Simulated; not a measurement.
# Bands by layer and vacuum level of bilayer T-ZrS2, part 2 of 3

How far below the vacuum do the levels of bilayer T-ZrS2 lie, and where along the normal do they sit?

DFT, PBEsol, plane-wave PAW, default files, scalar-relativistic (the session's first sound run).

So far, gap on the k-mesh (eV): step 2 (relaxing the atoms) 0.958.

## (3) Bands by layer

This is the main run. States are solved along the surface zone's path and weighed by where they lie along the normal, since photoemission sees the top layers.

input.yaml

```yaml
crystal:
  lattice:
    - [3.6299990409, -3.0e-10, 0.0]
    - [-1.8149995202, 3.1436713853, 0.0]
    - [0.0, 0.0, 23.76564]
  atoms:
    - { symbol: S, position: [0.3333333333, 0.6666666667, 0.6775613198] }
    - { symbol: Zr, position: [0.0, 0.0, 0.6168457856] }
    - { symbol: S, position: [0.6666666667, 0.3333333333, 0.5561291277] }
    - { symbol: S, position: [0.3333333333, 0.6666666667, 0.4438708723] }
    - { symbol: Zr, position: [0.0, 0.0, 0.3831542144] }
    - { symbol: S, position: [0.6666666667, 0.3333333333, 0.3224386802] }
kpoints:
  mp_grid: { grid: [12, 12, 1] }
scf:
  occupations: { method: fermi_dirac, width: 0.02 }
  n_extra_bands: 9
hamiltonian:
  xc: pbesol
  pseudopotentials: { kind: paw }
output:
  forces: true
  write_potential: true
  volumetric_format: []
  efg: { contact_densities: true }
  dos:
    projected: true
    de: 0.05
    e_range: [-30, 12]
    method: { smearing: { sigma: 0.12, scheme: gaussian } }
  eigenstates:
    kpoints:
      - [0.33333333, 0.33333333, 0.0]
      - [0.31666667, 0.31666667, 0.0]
      - [0.3, 0.3, 0.0]
      - [0.28333333, 0.28333333, 0.0]
      - [0.26666667, 0.26666667, 0.0]
      - [0.25, 0.25, 0.0]
      # [... 40 more points ...]
      - [0.36666667, 0.26666667, 0.0]
      - [0.35, 0.3, 0.0]
    e_range: [-8.0, 6.0]
    unfold:
      supercell_matrix: [[1, 0, 0], [0, 1, 0], [0, 0, 1]]
      layers:
        axis: 3
        edges: [0.154128, 0.413512, 0.413612, 0.586387, 0.586487, 0.845872]
```

Launch:

```
dft run input.yaml --threads 4 --pin off --max-ram 10240MiB --backend cpu --events-out ev --progress --plain --runs-dir out
```

Numbers of over 12 decimals in the logs are rounded to 6 here.

What it wrote:

```text
[...]
Zr: output.efg is read without spin–orbit coupling, which moves field gradients at and beside such atoms by some per cent and up to a factor of two; PAW files take it under magnetization.noncollinear and magnetization.spin_orbit
[...]
Crystal: 6 atoms, lattice volume = 271.202 Å³
Basis set: ecut = 420 eV, 5215 PW (Γ), exchange–correlation on 50×50×320 points (8 copies of the dense FFT grid, shifted against one another)
Bands: 33, of which v1, the nominal top of the filled ones, is band 24 counted from 1 (23 counted from 0)
Symmetry: 12 space group operations
[...]
k-points: 19 of 144
[...]
SCF iter   1: F=—  HF=-11806.260274 eV  |F-HF|=—  |Δ(HF+E_count)|=         —  Δρ=3.89e-3  dr2=1.01e-1  ethr=1.77e-3  ⟨swp⟩=7.7  Hψ=3110  notcnv=0  defer=2
[...]
SCF iter   9: F=-11806.246812 eV  HF=-11806.246812 eV  |F-HF|=1.33e-8  |Δ(HF+E_count)|=   1.10e-8  Δρ=1.43e-6  dr2=1.65e-8  ethr=2.08e-10  ⟨swp⟩=9.0  Hψ=3919  notcnv=0
SCF 1 converged in 9 iterations: F = -11806.246812 eV  dr2 = 1.65e-8
[...]
NSCF: frozen V_eff on 48 k-points
SCF converged after 9 iterations
Free energy (F): -11806.246812 eV
[...]
Internal energy: -11806.246812 eV  (E = F + TS)
E sigma→0 (E₀):  -11806.246812 eV
Fermi energy:    0.783075 eV
[...]
--- Forces (eV/Å), atoms counted from 1 ---
  atom   1  S      0.00000000    -0.00000000     0.07609742
  atom   2  Zr    -0.00000000     0.00000000     0.08240831
  atom   3  S      0.00000000     0.00000000     0.00689989
  atom   4  S      0.00000000    -0.00000000    -0.00689989
  atom   5  Zr     0.00000000    -0.00000000    -0.08240831
  atom   6  S     -0.00000000     0.00000000    -0.07609742
  max |Σ_I F_I| component: 1.85e-17 eV/Å
--- PAW observables at the nuclei: V_zz in 10²¹ V/m², potentials from the cell's mean, atoms counted from 1 ---
  atom   1  S  V_zz =    -0.371043   η = 0.0000   by run symmetry: allowed
            electrostatic potential = -1626.926640 V   contact ρ = 19700.989880 e/Å³
  atom   2  Zr V_zz =    -1.371246   η = 0.0000   by run symmetry: allowed
            electrostatic potential = -5913.357950 V   contact ρ = 489715.063591 e/Å³
  atom   3  S  V_zz =    +0.197290   η = 0.0000   by run symmetry: allowed
            electrostatic potential = -1626.840704 V   contact ρ = 19701.332047 e/Å³
  atom   4  S  V_zz =    +0.197290   η = 0.0000   by run symmetry: allowed
            electrostatic potential = -1626.840704 V   contact ρ = 19701.332047 e/Å³
  atom   5  Zr V_zz =    -1.371246   η = 0.0000   by run symmetry: allowed
            electrostatic potential = -5913.357950 V   contact ρ = 489715.063591 e/Å³
  atom   6  S  V_zz =    -0.371043   η = 0.0000   by run symmetry: allowed
            electrostatic potential = -1626.926640 V   contact ρ = 19700.989880 e/Å³
--- Band table (eV; the first three rows and the last of 19) ---
  k-point 0: bands = [... 20 lower, 0.1687, 0.1687, 0.3055, 0.3055, 1.8771, 1.8771, 1.9140, 1.9140, ... 5 higher]
  k-point 1: bands = [... 20 lower, -0.1812, -0.0585, 0.0986, 0.1584, 1.9423, 1.9961, 2.1397, 2.1814, ... 5 higher]
  k-point 2: bands = [... 20 lower, -0.4515, -0.4205, -0.2745, 0.1668, 1.8774, 1.9223, 2.6650, 2.6735, ... 5 higher]
  k-point 18: bands = [... 20 lower, -1.6051, -1.4888, -1.4888, -1.1333, 2.6087, 2.6988, 3.3268, 3.3268, ... 5 higher]
```

The job ended after 8.9 s (4 threads of Intel Xeon 6975P-C (Granite Rapids), shared host; peak memory 0.84 GiB).

This step gave:

| Item | Value |
| --- | --- |
| free energy | -11806.2468 eV |
| Fermi energy | 0.7831 eV |
| gap on the k-mesh | 0.9656 eV |
| zero of energy | valence-band maximum |
| share of occupied states in no projected shell | 0.0062 of the occupied states in the window |
| ionisation potential, upper face | 6.356 eV |
| upper vacuum level less the lowest empty level (Kohn–Sham affinity) | 5.391 eV |
| ionisation potential, lower face | 6.356 eV |

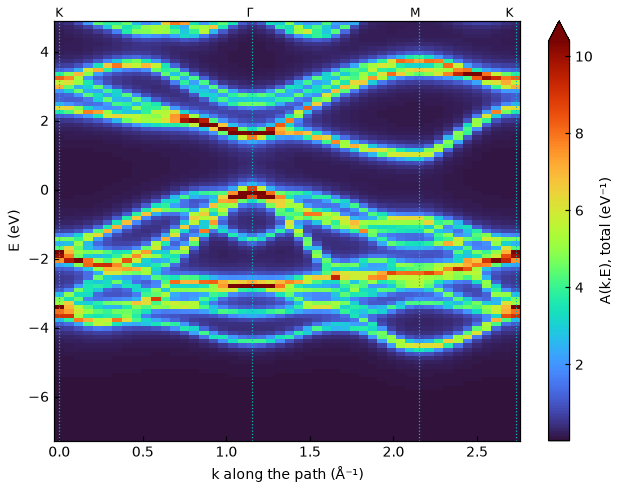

A(k,E), total over k along the path and E. Zero: valence-band maximum.

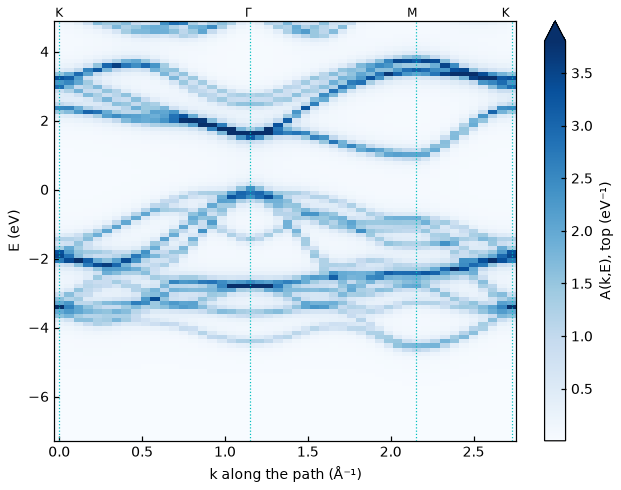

A(k,E), top over k along the path and E. Zero: valence-band maximum.

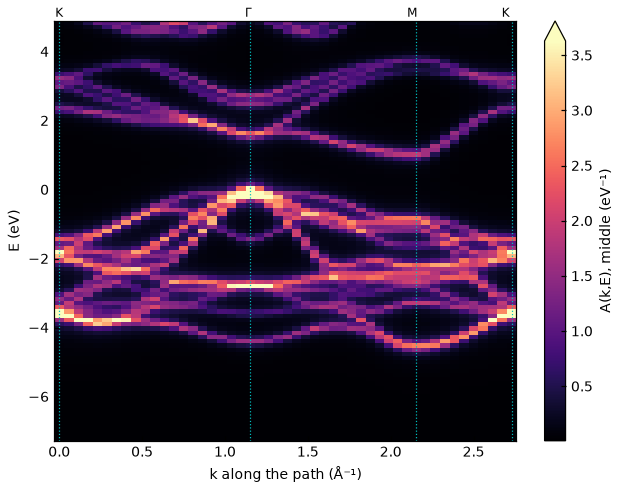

A(k,E), middle over k along the path and E. Zero: valence-band maximum.

Peaks of A(k,E) at the labelled points: for each region the eleven nearest the zero at most, each over 6 % of that point's highest, and the highest may be left out; weight and spread sum the levels within three half widths or 0.3 eV, so near peaks share levels. Peaks of the spectral function, the first 40 of 85 rows:

```tsv
point	weight on	E (eV)	A (1/eV)	weight near the peak	rms spread of levels (eV)
K	total	-3.62	9.707	5	0.114
K	total	-3.4	10.55	6	0.176
K	total	-3.14	5.12	3	0.121
K	total	-2	10.78	5	0.097
K	total	-1.8	10.56	5	0.097
K	total	-1.44	4.678	1	0
K	total	2.36	6.236	2	0.045
K	total	3.02	8.887	4	0.117
K	total	3.26	8.851	4	0.117
K	top	-3.62	1.772	1.438	0.101
K	top	-3.38	4.261	1.763	0.155
K	top	-3.14	1.72	1.261	0.112
K	top	-2	3.894	1.694	0.096
K	top	-1.8	3.311	1.694	0.096
K	top	-1.44	1.167	0.236	0
K	top	2.36	2.516	0.806	0.045
K	top	3.02	3.613	1.626	0.117
K	top	3.26	3.593	1.626	0.117
K	middle	-3.64	6.206	2.122	0.082
K	middle	-3.12	1.696	0.476	0.114
K	middle	-1.8	3.932	1.61	0.095
K	middle	-1.44	2.342	0.528	0
K	middle	2.34	1.208	0.386	0.045
K	middle	3.02	1.657	0.747	0.117
K	middle	3.26	1.659	0.747	0.117
Γ	total	-4.4	4.036	1	0
Γ	total	-3.58	4.189	1	0
Γ	total	-2.76	14.96	4	0.021
Γ	total	-1.44	4.098	1	0
Γ	total	-0.14	11.39	5	0.094
Γ	total	-0.02	10.52	5	0.094
Γ	total	1.6	15.12	4	0.018
Γ	total	2.5	4.563	2	0.109
Γ	total	2.7	4.562	2	0.109
Γ	top	-4.4	1.245	0.307	0
Γ	top	-3.58	1.658	0.399	0
Γ	top	-2.76	5.189	1.386	0.021
Γ	top	-1.44	1.395	0.341	0
Γ	top	-0.14	3.154	1.393	0.095
Γ	top	-0.02	2.88	1.393	0.095
```

The DOS has structure finer than the step of the table below, so its rows give means over 2.5 eV, whole bins alone (the curve runs from -28.8 to 4.60 eV). Peaks (eV: height): total -26.80: 39.0, -11.30: 11.0, -2.50: 10.7, 3.60: 8.64; S 3p -3.40: 5.98, -2.50: 7.03, -2.10: 6.56, -1.20: 6.21; S 3s -11.30: 9.57; Zr 4d -3.40: 1.93, -2.50: 3.29, 1.80: 3.90, 3.60: 7.22; Zr 5s -12.30: 0.518, -12.00: 0.536, -3.90: 0.287, 3.60: 0.296.

* holds the states left over by the projection beside any projected weight of its own. The DOS by E, zero at the valence-band maximum; means over each step; values in states/eV/cell:

```tsv
E (eV)	total	S 3p	S 3s	Zr 4d	Zr 5s	Zr 5p*	Zr 4p
-27.5	4.80	0.0709	0.0250	0.00662	0.00713	0	4.69
-25.0	0	0	0	0	0	0	0
-22.5	0	0	0	0	0	0	0
-20.0	0	0	0	0	0	0	0
-17.5	0	0	0	0	0	0	0
-15.0	0	0	0	0	0	0	0
-12.5	2.67	0.0277	2.11	0.269	0.231	0.0316	0
-10.0	0.533	0.00472	0.479	0.0312	0.00710	0.0107	0
-7.5	0	0	0	0	0	0	0
-5.0	1.17	0.777	0.0189	0.280	0.0802	0.0131	0
-2.5	6.47	4.63	0.147	1.46	0.112	0.120	0
0.0	2.19	1.79	0.0234	0.316	0.00897	0.0475	0
2.5	4.45	0.809	0.0238	3.42	0.0573	0.136	0
```

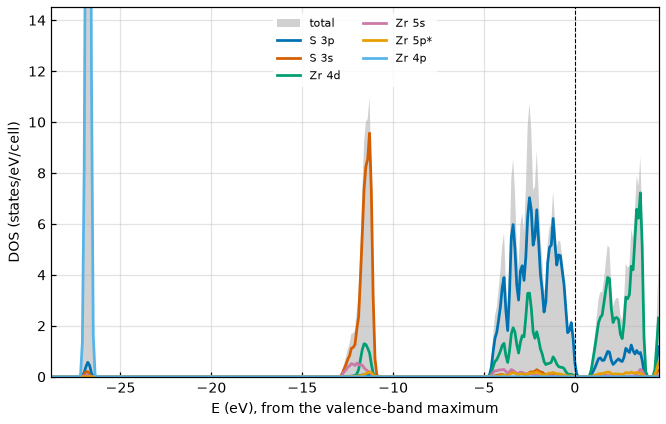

DOS against E. The peaks of deep states run off the scale.

Simulated valence spectra by photon energy, shown to 13 eV, since a deeper line would dwarf them at some energies; the 100 % can be that line's tail at the edge; this run's widths, added to any smearing of the DOS itself: Gaussian 0.35 eV, Lorentzian 0.05 eV plus 0.05 an eV of depth. The intensity by binding energy, zero at the valence-band maximum; values in % of the maximum within 13 eV:

```tsv
binding energy (eV)	21.2 eV	100 eV	900 eV	1486.7 eV	5950 eV
-1	0.708	0.968	0.749	0.595	0.345
0	9.94	16.1	7.52	4.88	1.41
1	54.8	80.3	40.5	26.3	7.28
2	72.8	83.7	54.3	37.0	12.3
3	69.8	77.5	50.1	34.0	11.3
4	40.2	34.5	31.1	21.8	8.31
5	3.51	3.58	3.19	2.42	1.28
6	0.906	1.31	1.41	1.24	0.924
7	0.461	1.08	1.35	1.28	1.12
8	0.284	1.29	1.74	1.72	1.61
9	0.195	2.17	2.91	2.92	2.85
10	0.142	5.82	7.47	7.52	7.49
11	-	47.8	58.5	58.7	58.8
12	-	41.6	56.1	56.7	58.3
```

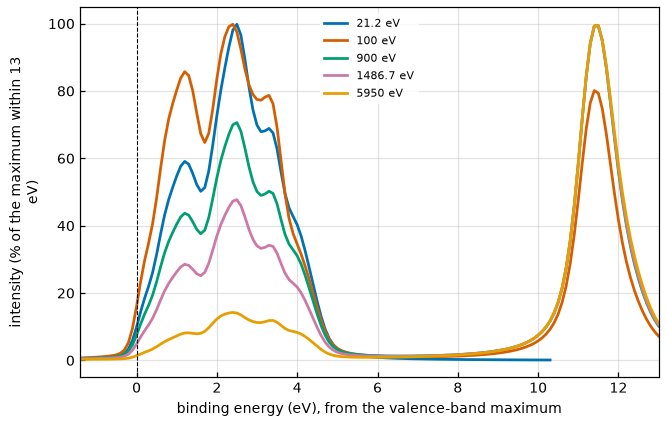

Intensity, plotted against binding energy.

Maxima picked by a test of local sharpness, so broad peaks and shoulders can be missing; peaks within 0.45 eV of a curve's cut are left out. Valence peaks, by row:

```tsv
photon energy (eV)	binding energy (eV)	height (% of the maximum within 13 eV)	main shell	its share (%)
21.2	3.322	68.94	S 3p	56.92
21.2	2.472	100	S 3p	50.79
21.2	1.222	59.19	S 3p	76.98
100	26.77	11.28	Zr 4p	83.96
100	11.42	80.5	S 3s	98.35
100	3.272	78.84	S 3p	95.35
100	2.372	100	S 3p	95.5
100	1.222	85.89	S 3p	97.81
900	26.77	203	Zr 4p	99.37
900	11.47	100	S 3s	91.29
900	3.322	50.34	S 3p	55.79
900	2.472	70.87	S 3p	52.14
900	1.222	43.78	S 3p	75.98
1487	26.77	231.8	Zr 4p	99.54
1487	11.47	100	S 3s	93.21
1487	3.322	34.3	S 3p	49.87
1487	2.472	47.87	S 3p	47.29
1487	1.222	28.6	S 3p	71.34
5950	26.77	214.9	Zr 4p	99.61
5950	11.47	100	S 3s	96.14
5950	3.372	11.94	S 3p	29.93
5950	2.422	14.26	S 3p	33.69
```

From the valence-band maximum. Planar mean, electrostatic potential against z:

```tsv
z (Å)	planar mean, electrostatic potential (eV)
0.0	6.36
2.5	6.36
5.0	6.35
7.5	-4.09
10.0	-5.84
12.5	1.94
15.0	-11.0
17.5	5.88
20.0	6.36
22.5	6.36
```

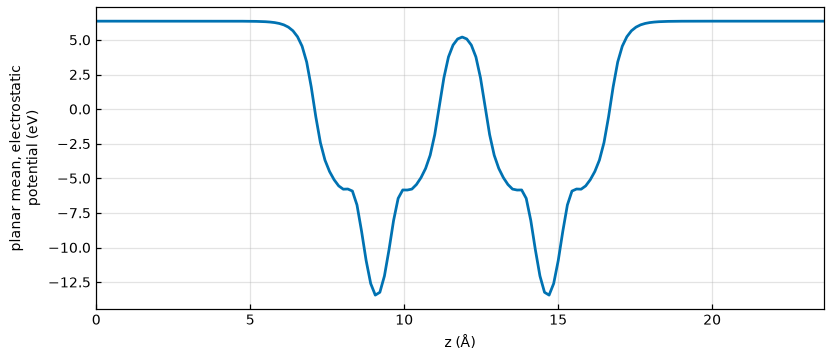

Planar mean, electrostatic potential against z.

The intensity has structure finer than the step of the table below, so its rows give means over 2.5 eV, whole bins alone (the curve runs from -28.8 to 1.40 eV). Peaks (eV: height): S K-beta -2.40: 99.9; S K-beta, E along x -2.50: 102; S K-beta, E along y -2.50: 102; S K-beta, E along z -2.10: 105; S L2,3 -11.50: 99.6.

Shapes are the site's partial DOS without matrix elements, which overweights lines from ligand s bands. Intensity against emission energy less the core level's binding energy, zero at the valence-band maximum; means over each step; values in % of the unpolarised maximum:

```tsv
emission energy less the core level's binding energy (eV)	S K-beta	S K-beta, E along x	S K-beta, E along y	S K-beta, E along z	S L2,3	Zr L-beta2
-27.5	0.879	0.895	0.895	0.848	0.446	0.520
-25.0	0.474	0.497	0.497	0.429	0.228	0.505
-22.5	0.182	0.185	0.185	0.176	0.160	0.525
-20.0	0.177	0.178	0.178	0.175	0.246	0.728
-17.5	0.222	0.222	0.222	0.223	0.500	1.20
-15.0	0.332	0.324	0.324	0.347	1.71	2.78
-12.5	0.863	0.737	0.737	1.12	40.0	12.8
-10.0	1.04	0.981	0.981	1.17	20.0	10.5
-7.5	2.15	2.20	2.20	2.03	1.16	7.40
-5.0	21.9	22.9	22.9	19.9	0.973	34.0
-2.5	88.2	90.2	90.2	84.2	3.68	85.4
0.0	38.7	35.3	35.3	45.4	0.662	25.7
```

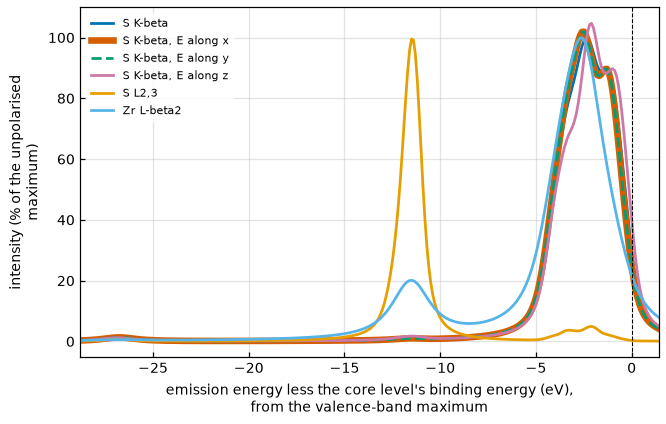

Intensity, plotted against emission energy less the core level's binding energy.

Window up to 4.6 eV. Shell moments, by row:

```tsv
element	shell	occupied states an atom	centre of occupied part (eV)	rms width of occupied part (eV)	centre up to the window's top (eV)	rms width up to the window's top (eV)
S	3s	1.747	-11.09	2.724	-10.86	3.245
S	3p	4.529	-2.517	2.733	-1.915	3.078
Zr	5s	0.5523	-8.406	4.919	-6.857	6.015
Zr	4p	5.862	-26.78	0.1153	-26.78	0.1153
Zr	5p*	0.2683	-4.028	3.811	-0.8437	4.502
Zr	4d	2.763	-3.961	3.392	0.2993	3.892
```

The spectra weight each projected shell by its atomic cross section (Dirac–Hartree–Slater) and angular factor, for linear light with the analyser at 0° from the polarisation. Broadening, on top of any smearing of the DOS itself: a Gaussian of 0.35 eV and a Lorentzian of 0.05 eV plus 0.05 times the binding energy (full widths), Fermi edge at 20 K. Each atom is damped by exp[−depth/(λ cos θ)], θ = 75° from the normal, λ from the universal curve. Curves are cut 10 eV under the photon energy, above any shell that the free atom's threshold puts out of reach, or at the lower edge of the window: 10.3 eV at 21.2 eV, 28.8 eV at 100 eV, 28.8 eV at 900 eV, 28.8 eV at 1486.7 eV and 28.8 eV at 5950 eV. A star in tables and legends marks shells that hold the states left over by the projection (0.6 % of the filled ones), a stand-in for orbitals that the files don't project on. Dipole terms alone, which is rough above 3 keV; no background, satellites or final-state effects.

Share of each shell in the spectrum's area (%), by photon energy:

```tsv
shell	21.2 eV	100 eV	900 eV	1486.7 eV	5950 eV
S 3s	0.0	28.2	19.4	19.9	24.4
S 3p	61.2	66.4	15.4	9.5	2.4
Zr 5s	0.0	0.4	0.6	0.7	1.7
Zr 4p	0.0	4.5	55.4	63.5	69.8
Zr 4d	38.6	0.5	9.1	6.4	1.6
```

Regions along c: top from 13.9 to 20.1 Å, middle from 9.8 to 13.9 Å.

States with weight above 0.08 nearest the zero at K of the zone, within the window kept, -4.6 to 4.9 eV (levels that the program groups as degenerate share a row):

```tsv
E (eV)	weight, total	weight, top	weight, middle
-3.38	2.00	0.94	0.13
-3.13	1.00	0.33	0.35
-2.01	2.00	0.75	0.49
-1.91	1.00	0.34	0.33
-1.79	2.00	0.61	0.79
-1.44	1.00	0.24	0.53
2.30	1.00	0.40	0.20
2.39	1.00	0.41	0.18
3.02	2.00	0.81	0.37
3.25	2.00	0.81	0.38
```

States with weight above 0.08 nearest the zero at Γ of the zone, within the window kept, -4.6 to 4.9 eV (levels that the program groups as degenerate share a row):

```tsv
E (eV)	weight, total	weight, top	weight, middle
-2.79	2.00	0.68	0.64
-2.75	2.00	0.70	0.59
-1.44	1.00	0.34	0.32
-0.25	1.00	0.31	0.39
-0.14	2.00	0.54	0.91
0.00	2.00	0.54	0.91
1.57	2.00	0.82	0.36
1.61	2.00	0.82	0.35
2.48	1.00	0.34	0.31
2.70	1.00	0.29	0.41
```

States with weight above 0.08 nearest the zero at M of the zone, within the window kept, -4.6 to 4.9 eV (levels that the program groups as degenerate share a row):

```tsv
E (eV)	weight, total	weight, top	weight, middle
-2.63	1.00	0.27	0.45
-2.48	1.00	0.33	0.34
-2.41	1.00	0.43	0.13
-2.22	1.00	0.17	0.65
-1.62	1.00	0.37	0.27
-1.14	1.00	0.31	0.38
-0.89	1.00	0.27	0.45
-0.86	1.00	0.31	0.39
0.97	1.00	0.38	0.25
1.06	1.00	0.31	0.38
```

The largest force component on a free atom is 0.082 eV/Å. The relaxation held a dispersion term that this run leaves out, so the two needn't agree; the term doesn't enter the levels.

[end of part 2 of 3]

[Logs are printed without paths, hosts, clocks, repeated set-up lines and the standing remarks that a program may print on its own settings, such as how far it seeks lower states.]

[Hosts, paths, dates, database ids (printed as entryN), source tags and the programs' standing remarks are cut or masked in the printed files.]

[Maps of the electrostatic potential energy from the program leave out the sawtooth potential of an applied field or a dipole correction, so their vacuum need not be flat; work functions include it.]
